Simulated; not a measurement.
## Run report: CdAg, single-point calculation

System: CdAg (P4/mmm, 2 atoms in the cell).
Method: DFT r2SCAN, scalar-relativistic, plane waves, PAW, no spin polarisation.

The structure derives from an entry of the Crystallography Open Database. It belongs to a series of runs on one base structure; here: strain +0.025 along x and y, +0.000 along z, atoms carried along. Figures and captions count atoms from 1; the log counts them from 0 in places.

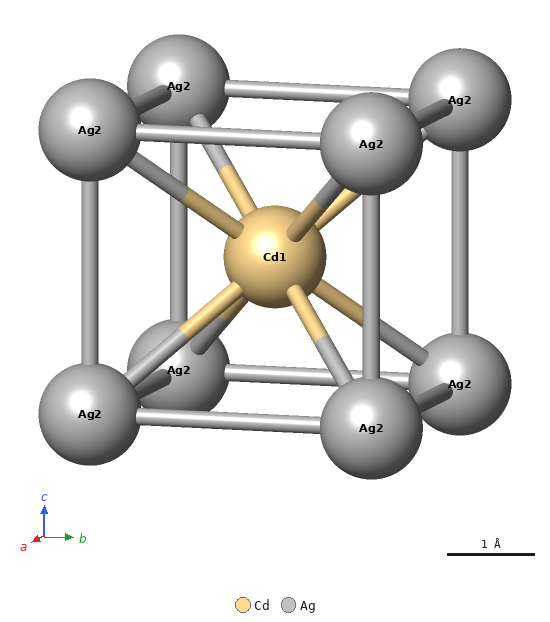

**Figure 1.** The input geometry (ball-and-stick view of the cell of the calculation, seen slightly off an axis; atoms are numbered from 1 in the order of the input). An atom can appear more than once, as a periodic image. Near neighbours in the periodic cell (some may lie outside the picture): Cd has 8 Ag at 2.93 Å and 6 Cd at 3.33 to 3.41 Å; Ag has 6 Ag at 3.33 to 3.41 Å and 8 Cd at 2.93 Å.

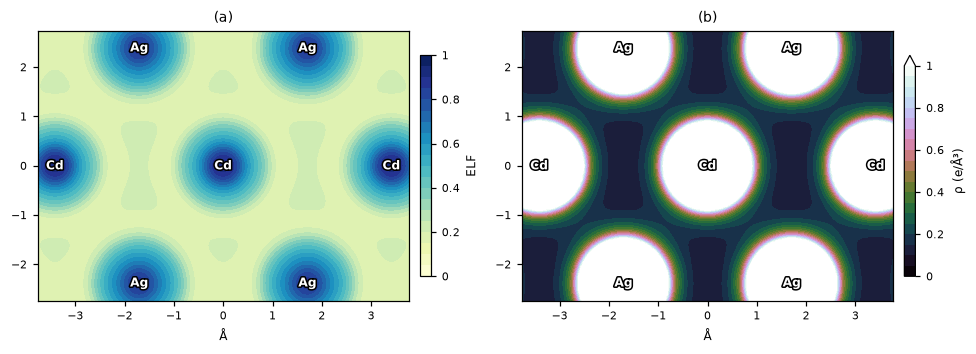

**Figure 2.** (a) ELF; (b) valence pseudo-density on the (011̄) plane of the conventional cell. Atoms in the plane: Cd and Ag. Cd–Ag (2.93 Å): the density is about 0.2 e/Å³ at the midpoint; the ELF is about 0.15 at the midpoint (no shared electron pair). Cd–Cd (3.41 Å): ρ is about 0.12 e/Å³ halfway; the ELF is about 0.20 at the midpoint; no localised pair between them. Ag–Ag (3.41 Å): the density is about 0.11 e/Å³ at the midpoint; the ELF is about 0.15 at the midpoint; no localised pair between them. Away from the nuclei the density in this plane falls to 0.11 e/Å³ at its lowest. The strong features right at Cd and Ag lie inside the PAW spheres (semicore, d or f shells) and say nothing about bonding. In a PAW calculation such maps are meaningful between the atoms, not at the nuclei.

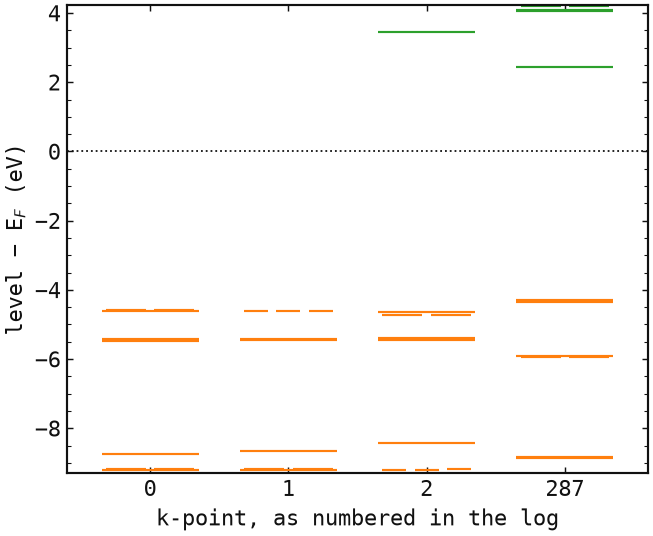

**Figure 3.** Kohn–Sham levels near the Fermi level (dotted) at the few k-points that the log prints; levels within 0.02 eV of each other stand side by side. The system is metallic on the full mesh.

The input that produced these results follows, with the program's output.

**The input**
```yaml
crystal:
  lattice:
    - [3.41325, 0.0, 0.0]
    - [0.0, 3.41325, 0.0]
    - [0.0, 0.0, 3.33]
  atoms:
    - { symbol: Cd, position: [0.5, 0.5, 0.5] }
    - { symbol: Ag, position: [0.0, 0.0, 0.0] }
basis:
  ecutwfc: 500
kpoints:
  mp_grid: { grid: [14, 14, 14] }
hamiltonian:
  xc: r2scan
scf:
  occupations: { method: gaussian, width: 0.15 }
output:
  forces: true
  stress: true
  eigenvalues: true
  write_density: true
  write_potential: true
  elf: true
  volumetric_format: npy
```

Launched with:
```bash
dft run input.yaml --threads 1 --pin off --max-ram 2560MiB --backend cpu --events-out ev --progress --plain --runs-dir out
```

**Output**
```
Engine: dft, x86_64-unknown-linux-gnu
Pseudopotentials: kind: paw
Pseudopotential: Cd, paw, valence charge 20, recommended cutoff 500 eV (meta_gga), Cd.paw
Pseudopotential: Ag, paw, valence charge 19, recommended cutoff 500 eV (meta_gga), Ag.paw
Functional definition: r2SCAN
  parameter k0 = 0.174
  parameter k1 = 0.065
  parameter a1 = 4.9479
  exchange = r2scan_x(k0 = k0, k1 = k1, a1 = a1)
  correlation = r2scan_c
Crystal: 2 atoms, lattice volume = 38.795 Å³
Basis set: ecut = 500 eV, 989 PW (Γ), exchange–correlation on 100×100×100 points (64 copies of the dense FFT grid, shifted against one another)
Bands: 24, of which v1, the nominal top of the filled ones, is band 20 counted from 1 (19 counted from 0)
Symmetry: 16 space group operations
Space group: P4/mmm (ITA 123), of the structure as read, at distance tolerance 3.4e-5 Å
k-points: 288 of 2744
Non-local potential: Cd, projectors of the file, l = 0: 3, l = 1: 2, l = 2: 2, l = 3: 1
Non-local potential: Ag, projectors of the file, l = 0: 3, l = 1: 2, l = 2: 2, l = 3: 1
PAW form: soft (Blöchl's): semilocal exchange-correlation on the pseudo side does not see the compensation charge
PAW frozen core: Cd, regenerated for the run's functional (the file was generated under x = pbe(κ = 0.804, μ = 0.2195149727645171), c = pbe(β = 0.06672455060314922))
PAW frozen core: Ag, regenerated for the run's functional (the file was generated under x = pbe(κ = 0.804, μ = 0.2195149727645171), c = pbe(β = 0.06672455060314922))
PAW one-centre angular grid: Cd, 590 points (default); XC on 160 Gauss nodes
PAW one-centre angular grid: Ag, 590 points (default); XC on 160 Gauss nodes
Initial density: superposition of atomic densities (neutral atoms: chi_scale 0, normalization atom), corrected by the library's trained network
Initial wavefunctions: pseudopotential atomic-orbital guess
Functional: x = r2scan, c = r2scan; τ floored in thin density (d = 2e-4 eV/Å³)
SCF iter   1: F=—  HF=-15872.249732 eV  |F-HF|=—  |Δ(HF+E_count)|=         —  Δρ=9.02e-3  dr2=3.20e-2  dr2_τ=8.90e-3  ethr=1.77e-3  ⟨swp⟩=5.0  Hψ=25762  notcnv=0
preconditioner: auto → Kerker (q_TF=auto, 2.731 Å⁻¹)  [metal: Δε(μ)=0.032 eV  Ē_g=13.346 eV  σ=0.150 eV  W_gap=0.12  n_scr=18 (ndim 8)  ℏωp=28.6 eV  f_vac=0.000  D(μ)=0.54/eV (n_scr^D=0)]
SCF iter   2: F=—  HF=-15872.244437 eV  |F-HF|=—  |Δ(HF+E_count)|=   5.29e-3  Δρ=4.51e-3  dr2=5.91e-3  dr2_τ=7.06e-4  ethr=8.20e-5  ⟨swp⟩=1.2  Hψ=9293  notcnv=0
SCF iter   3: F=—  HF=-15872.243822 eV  |F-HF|=—  |Δ(HF+E_count)|=   6.16e-4  Δρ=1.56e-3  dr2=8.73e-4  dr2_τ=4.53e-5  ethr=1.52e-5  ⟨swp⟩=1.4  Hψ=8105  notcnv=0
SCF iter   4: F=—  HF=-15872.243822 eV  |F-HF|=—  |Δ(HF+E_count)|=   2.27e-7  Δρ=4.01e-4  dr2=3.47e-5  dr2_τ=4.57e-6  ethr=2.24e-6  ⟨swp⟩=2.0  Hψ=8386  notcnv=0
SCF iter   5: F=—  HF=-15872.243830 eV  |F-HF|=—  |Δ(HF+E_count)|=   7.88e-6  Δρ=8.74e-5  dr2=2.91e-6  dr2_τ=1.71e-7  ethr=8.90e-8  ⟨swp⟩=2.0  Hψ=12153  notcnv=0
SCF iter   6: F=—  HF=-15872.243834 eV  |F-HF|=—  |Δ(HF+E_count)|=   4.09e-6  Δρ=3.22e-5  dr2=3.04e-7  dr2_τ=1.62e-8  ethr=7.47e-9  ⟨swp⟩=2.0  Hψ=10158  notcnv=0
SCF iter   7: F=-15872.243834 eV  HF=-15872.243834 eV  |F-HF|=6.47e-9  |Δ(HF+E_count)|=   2.60e-7  Δρ=1.11e-5  dr2=4.04e-8  dr2_τ=2.84e-9  ethr=2.56e-10  ⟨swp⟩=9.4  Hψ=43955  notcnv=0
SCF 1 converged in 7 iterations: F = -15872.243834 eV  dr2 = 4.04e-8
  greatest PAW one-centre occupation: 1.001 electrons in one spin orbital (limit 2), on the Cd atom at site 0 (counted from 0), in its partial waves of l = 0
SCF converged after 7 iterations
Free energy (F): -15872.243834 eV
Harris-Foulkes:  -15872.243834 eV  (|F-HF|=6.47e-9)
Internal energy: -15872.237899 eV  (E = F + TS)
E sigma→0 (E₀):  -15872.240866 eV
Entropy (-TS):   -0.005935 eV (-2.968 meV/atom)
Fermi energy:    15.806903 eV
--- Per-component energies (eV) ---
  E_band       = -683.466127
  E_kinetic    = 1032.361088
  E_local      = -5139.913059  (includes V_loc(G=0)·N_el)
  E_nonlocal   = 114.140364
  E_hartree    = 2384.295803
  E_xc         = -347.003617
  E_vxc        = -509.516687  (∫ρ·V_xc dr)
  E_paw        = -8026.722269  (= ΣΔE_a)
  E_vpaw       = -985.671500  (= ΣTr[D̂ρ^β])
  E_aug_tail   = 0.000070  (compensation charges beyond the density's cutoff)
  E_vtau       = 36.525390  (kinetic-family band-sum trace: ∫τ·v_τ [+ j·A + Jᵃ·Aᵃ] dr)
  E_ewald      = -5888.322197
  E_core_change = -1.074081  (= ΣΔE_core)
  E_smearing   = -0.005935  (= −TS)
  E_closure    = -0.000000  (closes the sum)
  Σ components = -15872.243834   (vs F -15872.243834, Δ=0.00e0)
--- Forces (eV/Å), atoms counted from 1 ---
  atom   1  Cd     0.00000000     0.00000000     0.00000000
  atom   2  Ag    -0.00000000     0.00000000     0.00000000
  max |Σ_I F_I| component: 9.80e-29 eV/Å
--- Stress (GPa, compression-positive) ---
       -2.962252       0.000000       0.000000
        0.000000      -2.962252       0.000000
        0.000000       0.000000      -2.712091
  P = ⅓ Tr σ = -2.8789 GPa (-28.789 kbar)
--- Band table (eV; the first three rows and the last of 288) ---
  k-point 0: bands = ["-90.1060", "-79.2793", "-50.2396", "-50.2396", "-50.2387", "-41.8862", "-41.8862", "-41.8793", "5.9697", "5.9970", "6.5973", "6.6347", "6.6347", "7.0547", "10.3420", "10.3972", "11.2009", "11.2230", "11.2230", "20.7414", "20.7414", "21.4402", "25.1996", "26.2710"]
  k-point 1: bands = ["-90.1060", "-79.2793", "-50.2396", "-50.2396", "-50.2392", "-41.8861", "-41.8861", "-41.8801", "5.9970", "6.0065", "6.6028", "6.6266", "6.6266", "7.1360", "10.3636", "10.3887", "11.1875", "11.1875", "11.1937", "20.7175", "20.8818", "20.8818", "25.3486", "26.2913"]
  k-point 2: bands = ["-90.1059", "-79.2792", "-50.2403", "-50.2395", "-50.2395", "-41.8860", "-41.8860", "-41.8822", "6.0334", "6.0719", "6.6043", "6.6043", "6.6182", "7.3802", "10.3647", "10.4259", "11.0907", "11.0907", "11.1736", "19.2530", "21.2922", "21.2922", "25.4842", "26.3530"]
  k-point 287: bands = ["-90.1052", "-79.2778", "-50.2463", "-50.2444", "-50.2444", "-41.8954", "-41.8954", "-41.8931", "6.1779", "6.1779", "6.2055", "6.9525", "6.9900", "9.8756", "9.8756", "9.9050", "11.4483", "11.5094", "18.2390", "19.8754", "19.9062", "20.0105", "20.0105", "20.0932"]
```

**Results in brief**

```csv
quantity,value
outcome,converged
space group (tolerance 0.01 Å),P4/mmm (123)
electrons treated,39
free energy,−15872.2438 eV
Fermi energy,15.807 eV
gap on the k-point mesh,none (metallic)
pressure,−2.88 GPa
largest force (length of the vector),under 0.001 eV/Å
hardware,"1 thread of Oxide Virtual Turin-like (Zen 5), 32 GiB of memory available, shared host"
wall time,15 s
peak memory,0.6 GiB
```
